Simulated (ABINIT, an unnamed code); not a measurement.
# Quasiparticle gap of In2O3 (R-3c) in ABINIT

Aim: the G0W0 gap of In2O3 (R-3c) on LDA, step by step.

Method: LDA and many-body steps on it, plane waves, in ABINIT 10.8.3.

**What was measured.**

- Gap 3.08 eV: optical gap from linear extrapolation of the absorption edge; UV-visible absorption, Tauc-type extrapolation; powder (hydrothermally grown microspheres, annealed at 400 C) (“Fabrication and performance enhancement of an In2O3/BiVO4 heterojunction for N-butanol gas sensing applications”, 2024, pmc:11650617).

## 1. Starting point

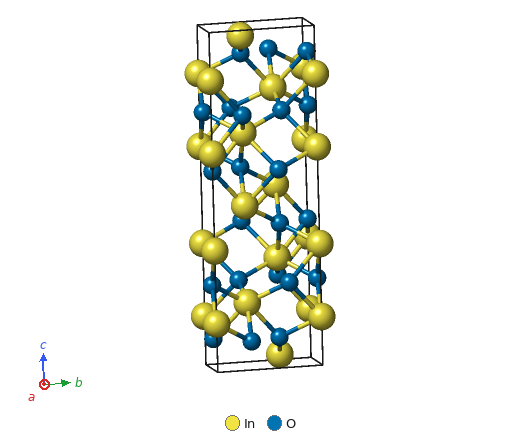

The starting structure, seen slightly off an axis (indium yellow, oxygen blue). This picture shows the conventional cell, with its axes. Some periodic images of atoms are drawn too.

The cell and positions come from the Crystallography Open Database and are kept as given unless a step says otherwise. This is not the form that In2O3 usually takes at ambient conditions.

## 2. Ground state

This step: ABINIT 10.8.3; DFT, LDA, plane waves, norm-conserving pseudopotentials.

The ground-state density comes first.

File run.abi:

```
acell 3*1.0 Angstrom
rprim 
  2.743499999981 1.583960463511 4.836666666700
  -2.743499999981 1.583960463511 4.836666666700
  -0.000000000000 -3.167920927022 4.836666666700
ntypat 2
znucl 49 8
natom 10
typat 1 1 1 1 2 2 2 2 2 2
xred 
  0.357310000000 0.357310000000 0.357310000000
  0.142690000000 0.142690000000 0.142690000000
  0.642690000000 0.642690000000 0.642690000000
  0.857310000000 0.857310000000 0.857310000000
  0.548000000000 0.952000000000 0.250000000000
  0.250000000000 0.548000000000 0.952000000000
  0.952000000000 0.250000000000 0.548000000000
  0.452000000000 0.048000000000 0.750000000000
  0.750000000000 0.452000000000 0.048000000000
  0.048000000000 0.750000000000 0.452000000000
pp_dirpath "pseudos"
pseudos "In.upf, O.upf"
ecut 42
ngkpt 4 4 4
nshiftk 1
shiftk 0 0 0
kptopt 1
chksymbreak 0
nband 69
occopt 1
tolvrs 1e-08
nstep 60
prtwf 0
optforces 0
optstress 0
indata_prefix "in"
outdata_prefix "out"
tmpdata_prefix "tmp"
```

Run with:

```bash
OMP_NUM_THREADS=1 mpirun -n 4 abinit run.abi > log
```

Numbers of over 12 decimals in the logs are rounded to 6 here.

The log of the run:

```text
.Version 10.8.3 of ABINIT. v10.8.2 released Aug 2026.

 Symmetries : space group R-3 c (#167); Bravais hR (rhombohedral)
================================================================================
 Values of the parameters that define the memory need of the present run
     intxc =       0    ionmov =       0      iscf =       7    lmnmax =       6
     lnmax =       6     mgfft =      64  mpssoang =       3    mqgrid =    3001
     natom =      10  nloc_mem =       1    nspden =       1   nspinor =       1
    nsppol =       1      nsym =      12    n1xccc =    2501    ntypat =       2
    occopt =       1   xclevel =       1
-    mband =          69        mffmem =           1         mkmem =           4
       mpw =       11091          nfft =      262144          nkpt =          13
================================================================================
  Rough estimation (10% accuracy) of disk space for files :
================================================================================

--------------------------------------------------------------------------------
------------- Echo of variables that govern the present computation ------------
--------------------------------------------------------------------------------
 -outvars: echo values of preprocessed input variables --------
            acell      1.8897261259E+00  1.8897261259E+00  1.8897261259E+00 Bohr

      chksymbreak           0
             ecut      4.20000000E+01 Hartree
-          fftalg         312

              ixc       -1012
              kpt      0.00000000E+00  0.00000000E+00  0.00000000E+00
                       2.50000000E-01  0.00000000E+00  0.00000000E+00
                       5.00000000E-01  0.00000000E+00  0.00000000E+00
                       2.50000000E-01  2.50000000E-01  0.00000000E+00
                       5.00000000E-01  2.50000000E-01  0.00000000E+00
                      -2.50000000E-01  2.50000000E-01  0.00000000E+00
                       5.00000000E-01  5.00000000E-01  0.00000000E+00
                       2.50000000E-01  2.50000000E-01  2.50000000E-01
                       5.00000000E-01  2.50000000E-01  2.50000000E-01
                      -2.50000000E-01  2.50000000E-01  2.50000000E-01
                       5.00000000E-01  5.00000000E-01  2.50000000E-01
[...]
kptrlatt        4    0    0      0    4    0      0    0    4
          kptrlen      4.14757090E+01
P           mkmem           4
            natom          10
            nband          69
            ngfft          64      64      64
             nkpt          13
            nstep          60
             nsym          12
           ntypat           2
              occ      2.000000  2.000000  2.000000  2.000000  2.000000  2.000000
                       2.000000  2.000000  2.000000  2.000000  2.000000  2.000000
                       2.000000  2.000000  2.000000  2.000000  2.000000  2.000000
                       2.000000  2.000000  2.000000  2.000000  2.000000  2.000000
                       2.000000  2.000000  2.000000  2.000000  2.000000  2.000000
                       2.000000  2.000000  2.000000  2.000000  2.000000  2.000000
                       2.000000  2.000000  2.000000  2.000000  2.000000  2.000000
                       2.000000  2.000000  2.000000  2.000000  2.000000  2.000000
                       2.000000  2.000000  2.000000  2.000000  2.000000  2.000000
                       2.000000  2.000000  2.000000  2.000000  2.000000  2.000000
                       0.000000  0.000000  0.000000  0.000000  0.000000  0.000000
[...]
optforces           0
        optstress           0
            prtwf           0
            rprim      2.7435000000E+00  1.5839604635E+00  4.8366666667E+00
[...]
spgroup         167

           tolvrs      1.00000000E-08

             xred      3.5731000000E-01  3.5731000000E-01  3.5731000000E-01
[...]
znucl       49.00000    8.00000

================================================================================

 chkinp: Checking input parameters for consistency.

================================================================================
== DATASET  1 ==================================================================
-   mpi_nproc: 4, omp_nthreads: 1 (-1 if OMP is not activated)

--- !DatasetInfo
iteration_state: {dtset: 1, }
dimensions: {natom: 10, nkpt: 13, mband: 69, nsppol: 1, nspinor: 1, nspden: 1, mpw: 11091, }
cutoff_energies: {ecut:  42.0, pawecutdg:  -1.0, }
electrons: {nelect:   1.20000000E+02, charge:   0.00000000E+00, occopt:   1.00000000E+00, tsmear:   1.00000000E-02, }

 Real(R)+Recip(G) space primitive vectors, cartesian coordinates (Bohr,Bohr^-1):
 R(1)=  5.1844636  2.9932515  9.1399754  G(1)=  0.0964420  0.0556808  0.0364698
 R(2)= -5.1844636  2.9932515  9.1399754  G(2)= -0.0964420  0.0556808  0.0364698
 R(3)=  0.0000000 -5.9865029  9.1399754  G(3)=  0.0000000 -0.1113616  0.0364698
 Unit cell volume ucvol=  8.5102695E+02 bohr^3
 Angles (23,13,12)=  5.66545413E+01  5.66545413E+01  5.66545413E+01 degrees

 getcut: wavevector=  0.0000  0.0000  0.0000  ngfft=  64  64  64
         ecut(hartree)=     42.000   => boxcut(ratio)=   2.00819

--- Pseudopotential description ------------------------------------------------
[...]
pspatm : epsatm=    6.24525921
         --- l  ekb(1:nproj) -->
[...]
2   -1.033686
 pspatm: atomic psp has been read  and splines computed

   2.07843847E+04                                ecore*ucvol(ha*bohr**3)
--------------------------------------------------------------------------------

_setup2: Arith. and geom. avg. npw (full set) are   11064.078   11064.066

================================================================================

--- !BeginCycle
iteration_state: {dtset: 1, }
solver: {iscf: 7, nstep: 60, nline: 4, wfoptalg: 0, }
tolerances: {tolvrs: 1.00E-08, }

     iter   Etot(hartree)      deltaE(h)  residm     vres2
 ETOT  1  -894.81907857237    -8.948E+02 2.140E-01 3.018E+03
 ETOT  2  -895.80129195258    -9.822E-01 2.630E-02 3.576E+03
 ETOT  3  -896.66247971825    -8.612E-01 8.077E-03 7.679E+01
 ETOT  4  -896.67792294060    -1.544E-02 2.880E-03 3.858E+00
 ETOT  5  -896.67874823962    -8.253E-04 1.424E-03 3.598E-01
 ETOT  6  -896.67881873181    -7.049E-05 1.189E-03 3.758E-03
 ETOT  7  -896.67881887339    -1.416E-07 3.021E-04 5.247E-04
 ETOT  8  -896.67881897500    -1.016E-07 2.456E-04 1.903E-05
 ETOT  9  -896.67881897807    -3.065E-09 9.132E-05 1.022E-07
 ETOT 10  -896.67881897810    -2.558E-11 6.958E-05 2.354E-09

 At SCF step   10       vres2   =  2.35E-09 < tolvrs=  1.00E-08 =>converged.

--- !ResultsGS
iteration_state: {dtset: 1, }
comment   : Summary of ground state results
lattice_vectors:
- [  5.1844636,   2.9932515,   9.1399754, ]
- [ -5.1844636,   2.9932515,   9.1399754, ]
- [ -0.0000000,  -5.9865029,   9.1399754, ]
lattice_lengths: [  10.92600,   10.92600,   10.92600, ]
lattice_angles: [ 56.655,  56.655,  56.655, ] # degrees, (23, 13, 12)
lattice_volume:   8.5102695E+02
convergence: {deltae: -2.558E-11, res2:  2.354E-09, residm:  6.958E-05, diffor:  0.000E+00, }
etotal    :  -8.96678819E+02
entropy   :   0.00000000E+00
fermie    :   1.89755434E-01
cartesian_stress_tensor: null
pressure_GPa: null
xred      :
- [  3.5731E-01,   3.5731E-01,   3.5731E-01, In]
- [  1.4269E-01,   1.4269E-01,   1.4269E-01, In]
- [  6.4269E-01,   6.4269E-01,   6.4269E-01, In]
- [  8.5731E-01,   8.5731E-01,   8.5731E-01, In]
- [  5.4800E-01,   9.5200E-01,   2.5000E-01,  O]
- [  2.5000E-01,   5.4800E-01,   9.5200E-01,  O]
- [  9.5200E-01,   2.5000E-01,   5.4800E-01,  O]
- [  4.5200E-01,   4.8000E-02,   7.5000E-01,  O]
- [  7.5000E-01,   4.5200E-01,   4.8000E-02,  O]
- [  4.8000E-02,   7.5000E-01,   4.5200E-01,  O]
cartesian_forces: null
force_length_stats: {min: null, max: null, mean: null, }

 Integrated electronic density in atomic spheres:
 ------------------------------------------------
 Atom  Sphere_radius  Integrated_density
[...]
================================================================================

 ----iterations are completed or convergence reached----

 Mean square residual over all n,k,spin=   37.865E-08; max=  69.577E-06
 reduced coordinates (array xred) for   10 atoms
[...]
0.250000000000      0.548000000000      0.952000000000
       0.952000000000      0.250000000000      0.548000000000
       0.452000000000      0.048000000000      0.750000000000
       0.750000000000      0.452000000000      0.048000000000
       0.048000000000      0.750000000000      0.452000000000
 rms dE/dt=  0.0000E+00; max dE/dt=  0.0000E+00; dE/dt below (all hartree)
    1       0.000000000000      0.000000000000      0.000000000000
    2       0.000000000000      0.000000000000      0.000000000000
    3       0.000000000000      0.000000000000      0.000000000000
    4       0.000000000000      0.000000000000      0.000000000000
    5       0.000000000000      0.000000000000      0.000000000000
    6       0.000000000000      0.000000000000      0.000000000000
    7       0.000000000000      0.000000000000      0.000000000000
    8       0.000000000000      0.000000000000      0.000000000000
    9       0.000000000000      0.000000000000      0.000000000000
   10       0.000000000000      0.000000000000      0.000000000000

 cartesian coordinates (angstrom) at end:
[...]
6     -0.817563    -1.751860     8.464167
    7      1.925937     0.167900     8.464167
    8      1.108374    -1.583960     6.045833
    9      0.817563     1.751860     6.045833
   10     -1.925937    -0.167900     6.045833
 length scales=  1.889726125908  1.889726125908  1.889726125908 bohr
              =  1.000000000000  1.000000000000  1.000000000000 angstroms
 prteigrs : about to open file out_EIG
 Fermi (or HOMO) energy (hartree) =   0.18976   Average Vxc (hartree)=  -0.44769
 Eigenvalues (hartree) for nkpt=  13  k points:
 kpt#   1, nband= 69, wtk=  0.01563, kpt=  0.0000  0.0000  0.0000 (reduced coord)
  -3.94146   -3.94144   -3.94144   -3.94143   -2.42136   -2.42134   -2.42112   -2.42112
  -2.42020   -2.42020   -2.42020   -2.42020   -2.42005   -2.42005   -2.42003   -2.42003
  -0.44913   -0.41542   -0.41542   -0.40634   -0.40634   -0.40233   -0.26159   -0.26159
  -0.25555   -0.25555   -0.25507   -0.25050   -0.24970   -0.24970   -0.24772   -0.24772
  -0.24563   -0.24563   -0.24118   -0.24118   -0.24082   -0.24057   -0.22901   -0.22901
  -0.20091   -0.20091   -0.02283   -0.00871    0.03810    0.03810    0.06602    0.07491
   0.09135    0.09135    0.09582    0.16046    0.16046    0.17208    0.17636    0.17636
   0.17990    0.17990    0.18803    0.18803    0.23383    0.38930    0.41295    0.45301
   0.52129    0.52303    0.52303    0.53257    0.54833
 prteigrs : prtvol=0 or 1, do not print more k-points.

--- !EnergyTerms
iteration_state     : {dtset: 1, }
comment             : Components of total free energy in Hartree
kinetic             :  3.38770427696167E+02
hartree             :  2.58693487354200E+02
xc                  : -1.36570059515049E+02
Ewald energy        : -5.46815742705226E+02
psp_core            :  2.44227104705728E+01
local_psp           : -7.49110354888748E+02
non_local_psp       : -8.60692873900122E+01
total_energy        : -8.96678818978095E+02
total_energy_eV     : -2.43998736818030E+04
band_energy         : -1.00321707820668E+02

== END DATASET(S) ==============================================================
================================================================================

 -outvars: echo values of variables after computation  --------
           etotal     -8.9667881898E+02
            nband          69
             nkpt          13
          spgroup         167
 [... the other variables as echoed above ...]

 Calculation completed.
```

Wall time 2.9 min (4 MPI ranks of Arm Neoverse V1, shared host); peak memory 0.62 GiB; 12 min of CPU time.

Numbers from this step:

```yaml
total_energy: -24399.8737 eV
gap: 1.199 eV
k_of_the_valence_top: 0.25, 0, 0
k_of_the_conduction_bottom: 0, 0, 0
least_direct_gap: 1.246 eV
```

The gap is indirect, with the least direct gap 0.05 eV higher.

## 3. Empty states on the mesh, 4×4×4 mesh, 249 bands

The sums over transitions need many empty states on a uniform mesh; this step solves for them.

run.abi: that of step 2 with these lines changed.

```diff
@@ -28,9 +28,10 @@
 chksymbreak 0
-nband 69
-occopt 1
-tolvrs 1e-08
+iscf -2
+irdden 1
+istwfk *1
+nband 249
+nbdbuf 22
+tolwfr 1e-09
 nstep 60
-prtwf 0
-optforces 0
-optstress 0
+prtvol 0
 indata_prefix "in"
```

The log of the run:

```text
.Version 10.8.3 of ABINIT. v10.8.2 released Aug 2026.

 Symmetries : space group R-3 c (#167); Bravais hR (rhombohedral)
[... echo of the input left out ...]
== DATASET  1 ==================================================================
-   mpi_nproc: 4, omp_nthreads: 1 (-1 if OMP is not activated)

--- !DatasetInfo
iteration_state: {dtset: 1, }
dimensions: {natom: 10, nkpt: 13, mband: 249, nsppol: 1, nspinor: 1, nspden: 1, mpw: 11092, }
cutoff_energies: {ecut:  42.0, pawecutdg:  -1.0, }
electrons: {nelect:   1.20000000E+02, charge:   0.00000000E+00, occopt:   1.00000000E+00, tsmear:   1.00000000E-02, }

 Real(R)+Recip(G) space primitive vectors, cartesian coordinates (Bohr,Bohr^-1):
 R(1)=  5.1844636  2.9932515  9.1399754  G(1)=  0.0964420  0.0556808  0.0364698
 R(2)= -5.1844636  2.9932515  9.1399754  G(2)= -0.0964420  0.0556808  0.0364698
 R(3)=  0.0000000 -5.9865029  9.1399754  G(3)=  0.0000000 -0.1113616  0.0364698
 Unit cell volume ucvol=  8.5102695E+02 bohr^3
 Angles (23,13,12)=  5.66545413E+01  5.66545413E+01  5.66545413E+01 degrees

 getcut: wavevector=  0.0000  0.0000  0.0000  ngfft=  64  64  64
         ecut(hartree)=     42.000   => boxcut(ratio)=   2.00819

--- Pseudopotential description ------------------------------------------------
- In Generated using ONCVPSP code by D. R. Hamann
- 49.00000  21.00000  180309                  znucl, zion, pspdat
12 -1012 2 -1 1894                            pspcod,pspxc,lmax,lloc,mmax
     nproj     2     2     2
  pspatm : epsatm=   33.93291270
         --- l  ekb(1:nproj) -->
             0    8.377455   -0.565121
             1    2.447487   -1.211193
             2   -3.400789   -0.970230
 pspatm: atomic psp has been read  and splines computed

- O Generated using ONCVPSP code by D. R. Hamann
-  8.00000   6.00000  201201                  znucl, zion, pspdat
12 -1012 2 -1 926                             pspcod,pspxc,lmax,lloc,mmax
     nproj     2     2     1
  pspatm : epsatm=    6.24525921
         --- l  ekb(1:nproj) -->
[...]
2   -1.033686
 pspatm: atomic psp has been read  and splines computed

--------------------------------------------------------------------------------

================================================================================
 prteigrs : about to open file out_EIG
 Non-SCF case, kpt    1 (  0.00000  0.00000  0.00000), residuals and eigenvalues=
  3.48E-10  2.88E-10  3.86E-10  4.17E-10  3.61E-10  2.56E-10  2.98E-10  3.63E-10
  3.30E-10  4.78E-10  2.70E-10  3.24E-10  3.18E-10  2.94E-10  3.43E-10  3.88E-10
  1.55E-10  3.65E-10  6.16E-10  3.67E-10  5.37E-10  2.79E-10  7.94E-10  9.22E-10
[...]
3.90E-04
 -3.9415E+00 -3.9414E+00 -3.9414E+00 -3.9414E+00 -2.4214E+00 -2.4213E+00
 -2.4211E+00 -2.4211E+00 -2.4202E+00 -2.4202E+00 -2.4202E+00 -2.4202E+00
 -2.4200E+00 -2.4200E+00 -2.4200E+00 -2.4200E+00 -4.4913E-01 -4.1542E-01
[...]
2.6293E+00  2.6458E+00  2.6504E+00  2.6529E+00  2.6529E+00  2.6956E+00
  2.6957E+00  2.7158E+00  2.7277E+00  2.7279E+00  2.7304E+00  2.7306E+00
[...]
prteigrs : prtvol=0 or 1, do not print more k-points.

--- !ResultsGS
iteration_state: {dtset: 1, }
comment   : Summary of ground state results
lattice_vectors:
- [  5.1844636,   2.9932515,   9.1399754, ]
- [ -5.1844636,   2.9932515,   9.1399754, ]
- [ -0.0000000,  -5.9865029,   9.1399754, ]
lattice_lengths: [  10.92600,   10.92600,   10.92600, ]
lattice_angles: [ 56.655,  56.655,  56.655, ] # degrees, (23, 13, 12)
lattice_volume:   8.5102695E+02
convergence: {deltae:  0.000E+00, res2:  0.000E+00, residm:  9.972E-10, diffor:  0.000E+00, }
etotal    :  -8.96678819E+02
entropy   :   0.00000000E+00
fermie    :   1.89755434E-01
cartesian_stress_tensor: null
pressure_GPa: null
xred      :
- [  3.5731E-01,   3.5731E-01,   3.5731E-01, In]
- [  1.4269E-01,   1.4269E-01,   1.4269E-01, In]
- [  6.4269E-01,   6.4269E-01,   6.4269E-01, In]
- [  8.5731E-01,   8.5731E-01,   8.5731E-01, In]
- [  5.4800E-01,   9.5200E-01,   2.5000E-01,  O]
- [  2.5000E-01,   5.4800E-01,   9.5200E-01,  O]
- [  9.5200E-01,   2.5000E-01,   5.4800E-01,  O]
- [  4.5200E-01,   4.8000E-02,   7.5000E-01,  O]
- [  7.5000E-01,   4.5200E-01,   4.8000E-02,  O]
- [  4.8000E-02,   7.5000E-01,   4.5200E-01,  O]
cartesian_forces: null
force_length_stats: {min: null, max: null, mean: null, }

 Integrated electronic density in atomic spheres:
 ------------------------------------------------
 Atom  Sphere_radius  Integrated_density
[...]
================================================================================

 ----iterations are completed or convergence reached----

 Mean square residual over all n,k,spin=   44.748E-11; max=  99.724E-11
 reduced coordinates (array xred) for   10 atoms
[...]
0.750000000000      0.452000000000      0.048000000000
       0.048000000000      0.750000000000      0.452000000000

 cartesian coordinates (angstrom) at end:
    1      0.000000     0.000000     5.184568
    2     -0.000000    -0.000000     2.070432
    3      0.000000    -0.000000     9.325432
[...]
9      0.817563     1.751860     6.045833
   10     -1.925937    -0.167900     6.045833
 length scales=  1.889726125908  1.889726125908  1.889726125908 bohr
              =  1.000000000000  1.000000000000  1.000000000000 angstroms
 prteigrs : about to open file out_EIG
 Eigenvalues (hartree) for nkpt=  13  k points:
 kpt#   1, nband=249, wtk=  0.01563, kpt=  0.0000  0.0000  0.0000 (reduced coord)
[...]
2.60945    2.62476    2.62932    2.64576    2.65044    2.65292    2.65292    2.69564
   2.69565    2.71580    2.72771    2.72789    2.73036    2.73063    2.73811    2.76480
   2.77547
 prteigrs : prtvol=0 or 1, do not print more k-points.

== END DATASET(S) ==============================================================
================================================================================

 -outvars: echo values of variables after computation  --------
            nband         249
             nkpt          13
          spgroup         167
 [... the other variables as echoed above ...]

 Calculation completed.
```

Run time: 11 min. Hardware: 4 MPI ranks; peak memory 0.96 GiB; 42 min of CPU time.

Numbers from this step:

```
gap                                                           : 1.199 eV
k of the valence top                                          : 0.25, 0, 0
k of the conduction bottom                                    : 0, 0, 0
least direct gap                                              : 1.246 eV
k points computed                                             : 13
lowest point of the top converged band, above the valence top : 63.2921 eV
```

On this mesh the gap is 1.199 eV.

(Continued in part 2 of 2.)

[Paths, hosts, dates, memory and timing lines, banners, echoed tables and standing remarks are left out of the program output.]

[Logs are printed without paths, hosts, clocks, repeated set-up lines and the standing remarks that a program may print on its own settings, such as how far it seeks lower states.]

[Runs of the session that timed out or met a known fault of the program may be left out.]

[Hosts, paths, dates, database ids (printed as entryN), source tags and the programs' standing remarks are cut or masked in the printed files.]

[G0W0 gaps are taken among the corrected bands and points alone; a level outside them can change the order at an edge.]

[Where the unnamed code stands beside ABINIT at settings called matched, ABINIT's density can come from a denser mesh and the files from another edition; pairs whose starting gaps differed by over 0.03 eV were left out, so agreement reads better than it is.]
